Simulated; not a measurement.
# GeBiO4: what a guessed cell relaxes into, part 2 of 2

Where does this trial cell of GeBiO4 go when cell and atoms are let free?

DFT PBE, scalar-relativistic, plane waves, PAW.

**4. Relaxation on the finer mesh**

The end of the coarse run is made exact in the group found at a tolerance of 0.06 Å and reduced to its primitive cell.

File input.yaml:

```yaml
crystal:
  lattice:
    - [0.0, 3.3287520092, 3.3287520092]
    - [3.3287520092, 0.0, 3.3287520092]
    - [3.3287520092, 3.3287520092, 0.0]
  atoms:
    - { symbol: Ge, position: [0.25, 0.25, 0.25] }
    - { symbol: Bi, position: [0.0, 0.0, 0.0] }
    - { symbol: O, position: [0.6238588901, 0.6238588901, 0.1284233297] }
    - { symbol: O, position: [0.6238588901, 0.1284233297, 0.6238588901] }
    - { symbol: O, position: [0.1284233297, 0.6238588901, 0.6238588901] }
    - { symbol: O, position: [0.6238588901, 0.6238588901, 0.6238588901] }
basis:
  ecutwfc: 420
kpoints:
  mp_grid: { grid: [10, 10, 10] }
hamiltonian:
  xc: pbe
scf:
  occupations: { method: gaussian, width: 0.1 }
output:
  forces: true
  stress: true
  eigenvalues: true
  write_density: true
  write_potential: true
  elf: true
  volumetric_format: npy
relax:
  adjacent_minimum: "off"
  f_tol: 0.01
  max_steps: 80
  cell: { stress_tol: 0.05 }
```

Started as:

```console
$ dft run input.yaml --threads 1 --pin off --max-ram 2560MiB --backend cpu --events-out ev --progress --plain --runs-dir out
```

The log of the run:

```text
Warning: RAYON_NUM_THREADS=1 ignored (pool sized by the plan → 1); use --threads N
Engine: dft, aarch64-unknown-linux-gnu
Pseudopotentials: kind: paw
Pseudopotential: Ge, paw, valence charge 14, recommended cutoff 420 eV (normal), Ge.paw
Pseudopotential: Bi, paw, valence charge 15, recommended cutoff 420 eV (normal), Bi.paw
Pseudopotential: O, paw, valence charge 6, recommended cutoff 420 eV (normal), O.paw
Functional definition: PBE
  parameter kappa = 0.804
  parameter beta = 0.06672455060314922
  exchange = pbe_x(kappa = kappa, mu = beta*pi^2/3)
  correlation = pbe_c(beta = beta)
Crystal: 6 atoms, lattice volume = 73.769 Å³
Basis set: ecut = 420 eV, 1459 PW (Γ), exchange–correlation on 64×64×64 points (8 copies of the dense FFT grid, shifted against one another)
Bands: 33, of which v1, the nominal top of the filled ones, is band 27 counted from 1 (26 counted from 0)
Symmetry: 24 space group operations
Space group: F-43m (ITA 216), of the structure as read, at distance tolerance 4.2e-5 Å
k-points: 47 of 1000 (time reversal used)
Non-local potential: Ge, projectors of the file, l = 0: 2, l = 1: 2, l = 2: 3, l = 3: 1
Non-local potential: Bi, projectors of the file, l = 0: 2, l = 1: 2, l = 2: 2, l = 3: 2
Non-local potential: O, projectors of the file, l = 0: 2, l = 1: 2, l = 2: 1
PAW form: soft (Blöchl's): semilocal exchange-correlation on the pseudo side does not see the compensation charge
PAW one-centre angular grid: Ge, 590 points (default); XC on 64 Gauss nodes
PAW one-centre angular grid: Bi, 590 points (default); XC on 64 Gauss nodes
PAW one-centre angular grid: O, 110 points (default); XC on 64 Gauss nodes
Initial density: superposition of atomic densities (neutral atoms: chi_scale 0, normalization atom), corrected by the library's trained network
Initial wavefunctions: pseudopotential atomic-orbital guess
Functional: x = pbe(κ = 0.804, μ = 0.2195149727645171), c = pbe(β = 0.06672455060314922)
SCF iter   1: F=—  HF=-18946.308698 eV  |F-HF|=—  |Δ(HF+E_count)|=         —  Δρ=1.23e-2  dr2=8.93e-2  ethr=1.77e-3  ⟨swp⟩=6.6  Hψ=6534  notcnv=0
preconditioner: auto → Kerker (q_TF=auto, 2.582 Å⁻¹)  [metal: Δε(μ)=0.016 eV  Ē_g=15.863 eV  σ=0.100 eV  W_gap=0.09  n_scr=14 (ndim 8)  ℏωp=31.5 eV  f_vac=0.000  D(μ)=5.25/eV (n_scr^D=58)]
SCF iter   2: F=—  HF=-18946.294590 eV  |F-HF|=—  |Δ(HF+E_count)|=   1.41e-2  Δρ=6.03e-3  dr2=2.50e-2  ethr=1.68e-4  ⟨swp⟩=1.0  Hψ=1928  notcnv=0
SCF iter   3: F=—  HF=-18946.290000 eV  |F-HF|=—  |Δ(HF+E_count)|=   4.59e-3  Δρ=7.29e-4  dr2=6.34e-4  ethr=4.72e-5  ⟨swp⟩=1.4  Hψ=1567  notcnv=0
SCF iter   4: F=—  HF=-18946.289928 eV  |F-HF|=—  |Δ(HF+E_count)|=   7.24e-5  Δρ=3.04e-4  dr2=8.46e-5  ethr=1.20e-6  ⟨swp⟩=2.1  Hψ=2612  notcnv=0
SCF iter   5: F=—  HF=-18946.289873 eV  |F-HF|=—  |Δ(HF+E_count)|=   5.46e-5  Δρ=9.01e-5  dr2=3.80e-6  ethr=1.60e-7  ⟨swp⟩=2.0  Hψ=2672  notcnv=0
SCF iter   6: F=—  HF=-18946.289898 eV  |F-HF|=—  |Δ(HF+E_count)|=   2.45e-5  Δρ=3.65e-5  dr2=8.45e-7  ethr=7.17e-9  ⟨swp⟩=2.8  Hψ=2654  notcnv=0
SCF iter   7: F=-18946.289898 eV  HF=-18946.289898 eV  |F-HF|=2.28e-8  |Δ(HF+E_count)|=   1.29e-7  Δρ=7.39e-6  dr2=5.58e-8  ethr=1.89e-10  ⟨swp⟩=9.1  Hψ=11530  notcnv=0
SCF 1 converged in 7 iterations: F = -18946.289898 eV  dr2 = 5.58e-8
relax step   1: F+E_penalty+E_count = -18946.28989772 eV  Δ(F+E_penalty+E_count) = +0.000e0 eV  max|allowed force component| = 3.985e-2 eV/Å  Δτ_max = 0.0000 Å  P = -0.238 GPa  Ω = 73.769 Å³  (7 SCF iters, dr2 threshold 1.00e-7 eV, accepted)
Crystal: 6 atoms, lattice volume = 73.492 Å³
Initial density: handed on by an earlier stage of this run
Initial wavefunctions: those handed on with the density
iter 1 solved again at ethr=4.63e-7 eV; its pass at ethr=3.10e-3 eV (dr2=2.45e-4 eV) is discarded
SCF iter   1: F=—  HF=-18946.292113 eV  |F-HF|=—  |Δ(HF+E_count)|=         —  Δρ=1.02e-3  dr2=2.33e-4  ethr=4.63e-7  ⟨swp⟩=2.0  Hψ=7063  notcnv=0
preconditioner: auto → Kerker (q_TF=auto, 2.584 Å⁻¹)  [metal: Δε(μ)=0.025 eV  Ē_g=15.890 eV  σ=0.100 eV  W_gap=0.14  n_scr=14 (ndim 8)  ℏωp=31.5 eV  f_vac=0.000  D(μ)=5.33/eV (n_scr^D=58)]
SCF iter   2: F=—  HF=-18946.292099 eV  |F-HF|=—  |Δ(HF+E_count)|=   1.42e-5  Δρ=5.49e-4  dr2=9.40e-5  ethr=4.39e-7  ⟨swp⟩=1.0  Hψ=1551  notcnv=0
SCF iter   3: F=—  HF=-18946.292107 eV  |F-HF|=—  |Δ(HF+E_count)|=   8.05e-6  Δρ=7.29e-5  dr2=5.83e-6  ethr=1.77e-7  ⟨swp⟩=2.3  Hψ=2099  notcnv=0
SCF iter   4: F=—  HF=-18946.292106 eV  |F-HF|=—  |Δ(HF+E_count)|=   1.43e-6  Δρ=4.20e-5  dr2=1.03e-6  ethr=1.10e-8  ⟨swp⟩=2.0  Hψ=2671  notcnv=0
iter 5 did not close the SCF: its close was put off for the readings that it lacked (scf_convergence_deferred on its scf_iter line)
SCF iter   5: F=-18946.292106 eV  HF=-18946.292106 eV  |F-HF|=4.55e-9  |Δ(HF+E_count)|=   1.88e-7  Δρ=1.20e-5  dr2=6.48e-8  ethr=1.95e-9  ⟨swp⟩=2.0  Hψ=2763  notcnv=0
SCF iter   6: F=-18946.292106 eV  HF=-18946.292106 eV  |F-HF|=1.33e-9  |Δ(HF+E_count)|=   1.69e-8  Δρ=2.09e-6  dr2=4.66e-9  ethr=1.22e-10  ⟨swp⟩=6.0  Hψ=9807  notcnv=0
SCF 2 converged in 6 iterations: F = -18946.292106 eV  dr2 = 4.66e-9
relax step   2: F+E_penalty+E_count = -18946.29210559 eV  Δ(F+E_penalty+E_count) = -2.208e-3 eV  max|allowed force component| = 1.269e-2 eV/Å  Δτ_max = 0.0050 Å  P = +0.213 GPa  Ω = 73.492 Å³  energy of the carried Pulay correction = +1.274e-3 eV  (6 SCF iters, dr2 threshold 1.42e-7 eV, accepted)
Crystal: 6 atoms, lattice volume = 73.624 Å³
iter 1 solved again at ethr=1.63e-7 eV; its pass at ethr=3.10e-3 eV (dr2=8.61e-5 eV) is discarded
SCF iter   1: F=—  HF=-18946.291675 eV  |F-HF|=—  |Δ(HF+E_count)|=         —  Δρ=4.99e-4  dr2=8.22e-5  ethr=1.63e-7  ⟨swp⟩=2.6  Hψ=6931  notcnv=0
preconditioner: auto → Kerker (q_TF=auto, 2.583 Å⁻¹)  [metal: Δε(μ)=0.027 eV  Ē_g=15.879 eV  σ=0.100 eV  W_gap=0.15  n_scr=14 (ndim 8)  ℏωp=31.5 eV  f_vac=0.000  D(μ)=5.33/eV (n_scr^D=58)]
SCF iter   2: F=—  HF=-18946.291695 eV  |F-HF|=—  |Δ(HF+E_count)|=   2.01e-5  Δρ=2.66e-4  dr2=3.07e-5  ethr=1.55e-7  ⟨swp⟩=1.0  Hψ=1551  notcnv=0
SCF iter   3: F=—  HF=-18946.291689 eV  |F-HF|=—  |Δ(HF+E_count)|=   6.50e-6  Δρ=3.75e-5  dr2=1.58e-6  ethr=5.79e-8  ⟨swp⟩=2.5  Hψ=2038  notcnv=0
SCF iter   4: F=—  HF=-18946.291688 eV  |F-HF|=—  |Δ(HF+E_count)|=   3.01e-7  Δρ=1.83e-5  dr2=2.01e-7  ethr=2.97e-9  ⟨swp⟩=2.0  Hψ=2704  notcnv=0
iter 5 did not close the SCF: its close was put off for the readings that it lacked (scf_convergence_deferred on its scf_iter line)
SCF iter   5: F=-18946.291688 eV  HF=-18946.291688 eV  |F-HF|=8.95e-10  |Δ(HF+E_count)|=   9.95e-8  Δρ=7.30e-6  dr2=2.29e-8  ethr=3.79e-10  ⟨swp⟩=2.0  Hψ=2755  notcnv=0
SCF iter   6: F=-18946.291688 eV  HF=-18946.291688 eV  |F-HF|=8.59e-10  |Δ(HF+E_count)|=   4.49e-9  Δρ=1.21e-6  dr2=2.06e-9  ethr=4.33e-11  ⟨swp⟩=6.1  Hψ=9362  notcnv=0
SCF 3 converged in 6 iterations: F = -18946.291688 eV  dr2 = 2.06e-9
relax step   3: F+E_penalty+E_count = -18946.29168823 eV  Δ(F+E_penalty+E_count) = +4.174e-4 eV  max|allowed force component| = 2.292e-5 eV/Å  Δτ_max = 0.0023 Å  P = -0.001 GPa  Ω = 73.624 Å³  energy of the carried Pulay correction = +6.680e-4 eV  (6 SCF iters, dr2 threshold 1.13e-7 eV, accepted)
Initial wavefunctions: pseudopotential atomic-orbital guess (no wavefunctions were taken with the density)
iter 1 solved again at ethr=5.98e-8 eV; its pass at ethr=3.10e-3 eV (dr2=3.17e-5 eV) is discarded
SCF iter   1: F=—  HF=-18946.290996 eV  |F-HF|=—  |Δ(HF+E_count)|=         —  Δρ=1.91e-5  dr2=5.89e-8  ethr=5.98e-8  ⟨swp⟩=3.5  Hψ=11147  notcnv=0
preconditioner: auto → Kerker (q_TF=auto, 2.583 Å⁻¹)  [metal: Δε(μ)=0.026 eV  Ē_g=15.880 eV  σ=0.100 eV  W_gap=0.14  n_scr=14 (ndim 8)  ℏωp=31.5 eV  f_vac=0.000  D(μ)=5.34/eV (n_scr^D=58)]
SCF iter   2: F=—  HF=-18946.291025 eV  |F-HF|=—  |Δ(HF+E_count)|=   2.89e-5  Δρ=8.87e-6  dr2=9.34e-9  ethr=1.11e-10  ⟨swp⟩=2.3  Hψ=2817  notcnv=0
SCF iter   3: F=—  HF=-18946.291025 eV  |F-HF|=—  |Δ(HF+E_count)|=   1.48e-8  Δρ=1.66e-6  dr2=6.08e-10  ethr=1.76e-11  ⟨swp⟩=2.0  Hψ=2803  notcnv=0
SCF iter   4: F=—  HF=-18946.291025 eV  |F-HF|=—  |Δ(HF+E_count)|=  4.18e-10  Δρ=4.35e-7  dr2=1.62e-10  ethr=1.15e-12  ⟨swp⟩=2.0  Hψ=2605  notcnv=0
iter 5 did not close the SCF: its close was put off for the readings that it lacked (scf_convergence_deferred on its scf_iter line)
SCF iter   5: F=-18946.291025 eV  HF=-18946.291025 eV  |F-HF|=1.46e-11  |Δ(HF+E_count)|=  8.37e-11  Δρ=1.80e-7  dr2=4.83e-11  ethr=1.00e-12  ⟨swp⟩=2.0  Hψ=1786  notcnv=0
SCF iter   6: F=-18946.291025 eV  HF=-18946.291025 eV  |F-HF|=3.64e-12  |Δ(HF+E_count)|=    0.00e0  Δρ=6.47e-8  dr2=1.79e-12  ethr=1.00e-12  ⟨swp⟩=5.0  Hψ=7183  notcnv=0
SCF 4 converged in 6 iterations: F = -18946.291025 eV  dr2 = 1.79e-12
relax step   4: F+E_penalty+E_count = -18946.29102455 eV  Δ(F+E_penalty+E_count) = +6.637e-4 eV  max|allowed force component| = 1.866e-5 eV/Å  Δτ_max = 0.0000 Å  P = -0.016 GPa  Ω = 73.624 Å³  stress off target by 1.59e-2 GPa  SCF on the basis re-selected at this cell (its energy is not comparable with the rows above)  (6 SCF iters)
basis re-selected at this cell: Δ(F+E_penalty+E_count) = +6.637e-4 eV, ΔP = -0.015 GPa vs the last step (what re-selecting the basis moved, of the pressure what is left beyond the Pulay correction that the steps carried, after the strain that the cell walked since its last selection, with what the two solves' SCF thresholds leave and, on support functions, any second-order correction that the steps lacked; it is no measure of the basis error at this ecutwfc). This SCF's stress stands 1.59e-2 GPa from its target on what of the cell is left free (relax.cell.stress_tol is 5.00e-2 GPa) and its largest allowed force component is 1.87e-5 eV/Å (relax.f_tol is 1.00e-2 eV/Å): within both
SCF converged after 6 iterations
Free energy (F): -18946.291025 eV
Harris-Foulkes:  -18946.291025 eV  (|F-HF|=3.64e-12)
Internal energy: -18946.264325 eV  (E = F + TS)
E sigma→0 (E₀):  -18946.277675 eV
Entropy (-TS):   -0.026700 eV (-4.450 meV/atom)
Fermi energy:    10.477552 eV
--- Per-component energies (eV) ---
  E_band       = -170.533336
  E_kinetic    = 1088.464785
  E_local      = -4250.940345  (includes V_loc(G=0)·N_el)
  E_nonlocal   = 1170.200612
  E_hartree    = 1560.956613
  E_xc         = -516.336271
  E_vxc        = -577.396887  (∫ρ·V_xc dr)
  E_paw        = -13302.346129  (= ΣΔE_a)
  E_vpaw       = -722.783771  (= ΣTr[D̂ρ^β])
  E_aug_tail   = 0.009001  (compensation charges beyond the density's cutoff)
  E_ewald      = -4696.272592
  E_smearing   = -0.026700  (= −TS)
  E_closure    = 0.000000  (closes the sum)
  Σ components = -18946.291025   (vs F -18946.291025, Δ=0.00e0)
--- Forces (eV/Å), atoms counted from 1 ---
  atom   1  Ge    -0.00000000    -0.00000000     0.00000000
  atom   2  Bi     0.00000000    -0.00000000    -0.00000000
  atom   3  O      0.00001866     0.00001866    -0.00001866
  atom   4  O      0.00001866    -0.00001866     0.00001866
  atom   5  O     -0.00001866     0.00001866     0.00001866
  atom   6  O     -0.00001866    -0.00001866    -0.00001866
  max |Σ_I F_I| component: 6.88e-17 eV/Å
--- Stress (GPa, compression-positive) ---
       -0.015877       0.000000       0.000000
        0.000000      -0.015877      -0.000000
        0.000000      -0.000000      -0.015877
  P = ⅓ Tr σ = -0.0159 GPa (-0.159 kbar)
--- Band table (eV; the first three rows and the last of 47) ---
  k-point 0: bands = ["-15.0957", "-15.0957", "-15.0957", "-15.0786", "-15.0786", "-13.1264", "-13.1264", "-13.1264", "-13.0781", "-13.0781", "-8.9432", "-5.8663", "-5.8663", "-5.8663", "-0.5400", "4.0124", "5.2430", "5.2430", "5.2430", "5.8973", "6.9200", "6.9200", "9.3205", "9.3205", "9.3205", "10.1463", "10.1463", "10.1463", "10.9561", "10.9561", "10.9561", "16.3981", "16.3981"]
  k-point 1: bands = ["-15.0958", "-15.0958", "-15.0957", "-15.0785", "-15.0785", "-13.1269", "-13.1254", "-13.1254", "-13.0787", "-13.0787", "-8.8883", "-5.9410", "-5.8684", "-5.8684", "-0.5887", "4.0244", "5.2335", "5.2795", "5.2795", "5.7843", "6.7752", "6.7752", "9.5859", "9.5859", "9.8801", "10.0663", "10.0663", "10.1497", "10.8488", "10.9453", "10.9453", "16.0512", "16.3555"]
  k-point 2: bands = ["-15.0959", "-15.0959", "-15.0956", "-15.0783", "-15.0783", "-13.1283", "-13.1230", "-13.1230", "-13.0801", "-13.0801", "-8.7292", "-6.1524", "-5.8739", "-5.8739", "-0.7030", "3.8535", "5.0270", "5.3195", "5.3195", "6.2474", "6.5971", "6.5971", "9.6890", "9.6890", "10.1582", "10.2656", "10.2766", "10.2766", "10.9548", "10.9548", "11.2641", "15.3002", "16.2440"]
  k-point 46: bands = ["-15.0985", "-15.0964", "-15.0933", "-15.0787", "-15.0767", "-13.1304", "-13.1191", "-13.1075", "-13.0960", "-13.0808", "-7.3909", "-7.3871", "-6.0567", "-6.0297", "-0.8448", "1.3259", "5.6284", "5.7636", "7.3550", "7.3629", "7.8378", "7.8659", "8.2814", "8.4529", "9.1749", "9.1882", "10.5619", "10.5621", "11.2619", "11.3548", "13.7843", "14.4388", "16.1792"]
--- Relaxed structure (3 steps of the walk, 3 accepted, 1 SCFs on fresh bases) ---
  F+E_penalty+E_count = -18946.29102455 eV   max|allowed force component| = 1.866e-5 eV/Å   (the final SCF, on the basis selected at the relaxed cell)
  cell:  # Å, volume = 73.6239 Å³
    - [-2.6495934571057068e-33, 3.3265668162084725, 3.3265668162084725]
    - [3.3265668162084725, -4.5603579694415534e-33, 3.3265668162084725]
    - [3.3265668162084725, 3.3265668162084725, -7.08256712572487e-33]
  atoms:
    - { symbol: Ge, position: [0.24999999999999997, 0.24999999999999997, 0.24999999999999997] }
    - { symbol: Bi, position: [-2.17138869560126e-20, 3.2349604534629352e-34, 5.251168363993323e-34] }
    - { symbol: O, position: [0.6244947996807306, 0.6244947996807306, 0.12651560095780778] }
    - { symbol: O, position: [0.6244947996807306, 0.12651560095780778, 0.6244947996807306] }
    - { symbol: O, position: [0.12651560095780778, 0.6244947996807306, 0.6244947996807306] }
    - { symbol: O, position: [0.6244947996807306, 0.6244947996807306, 0.6244947996807306] }
```

Run time: 57 s. Hardware: 1 thread of Arm Neoverse V1, shared host; peak memory 0.39 GiB.

Step by step:

```
step  E - E(step 1) (eV/cell)  largest force component (eV/Å)  pressure (GPa)  volume (Å³)
   1                   0.0000                          0.0398           -0.24        73.77
   2                  -0.0022                          0.0127            0.21        73.49
   3                  -0.0018                          0.0000            0.00        73.62
   4                  -0.0011                          0.0000           -0.02        73.62
```

Step 1 is the start. Step 4 repeats the geometry before it on a plane-wave basis chosen anew for that cell, so its energy need not be comparable with the rows above.

Lengths and angles in the start's conventional setting:

|  | before | after | change |
| --- | --- | --- | --- |
| a (Å) | 6.658 | 6.653 | -0.1 % |
| b (Å) | 6.658 | 6.653 | -0.1 % |
| c (Å) | 6.658 | 6.653 | -0.1 % |
| volume (Å³/atom) | 12.29 | 12.27 | -0.2 % |
| shortest distance (Å) | 2.332 | 2.343 | +0.4 % |
| space group (0.01 Å) | F-43m | F-43m | same |

Forces and stress were held to the start's 24 operations: a distortion of lower symmetry was not tested.

The maps below are laid out on this run's own conventional cell (a, b, c = 6.653, 6.653, 6.653 Å).

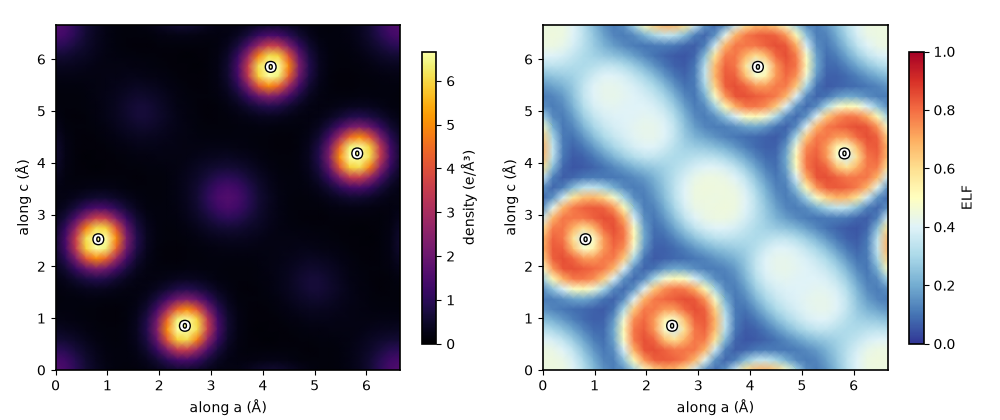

Density (left) and ELF (right) in a lattice plane of the grid's cell (edges 6.65 and 6.65 Å, at 0.124 of the third edge), which holds O. Only atoms in the plane are labelled; the density scale stops at 6.67 e/Å³. Both are smooth fields of the valence electrons: close to the nuclei they are not physical.

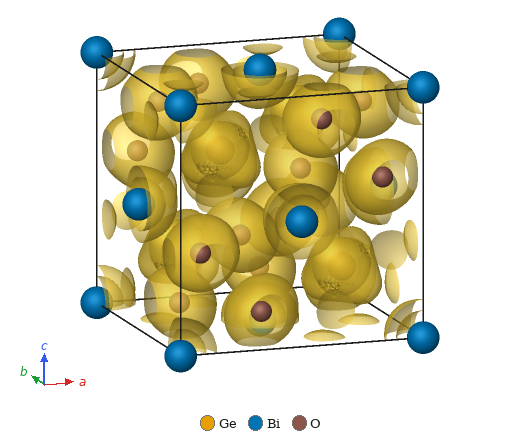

Surface of ELF = 0.40, drawn in one cell.

Maxima of ELF outside the ion cores: 0.85 beside O, off the lines to its neighbours, 0.6 Å from O; 0.45 in the shell around Ge, 0.8 Å from Ge.

**5. Summary of results**

This closing draws on all 2 parts. Changes of volume or cell count from the first structure of part 1.

```
                                                              quantity                                                                      value
                                symmetry at the end (tolerance 0.05 Å)                                                space group F-43m (No. 216)
                                                     conventional cell  a = 6.653 Å, b = 6.653 Å, c = 6.653 Å, α = 90.00°, β = 90.00°, γ = 90.00°
                                                                volume                                                              12.27 Å³/atom
energy over the elements (uncorrected; H, N, O, F and Cl as molecules)                                                              +0.85 eV/atom
                                                       gap on the mesh                                                               none (metal)
```

**Reading.** The space group F-43m (No. 216) is kept, and the volume per atom shrinks by 19.4 % from the first guess. With a positive formation energy it can't be a ground state. No finished test with a distortion of lower symmetry is shown, so the end may be a saddle point. Spin-orbit coupling is left out for Bi. Spin polarisation is off in the runs that give these values; a magnetic solution could lie lower.
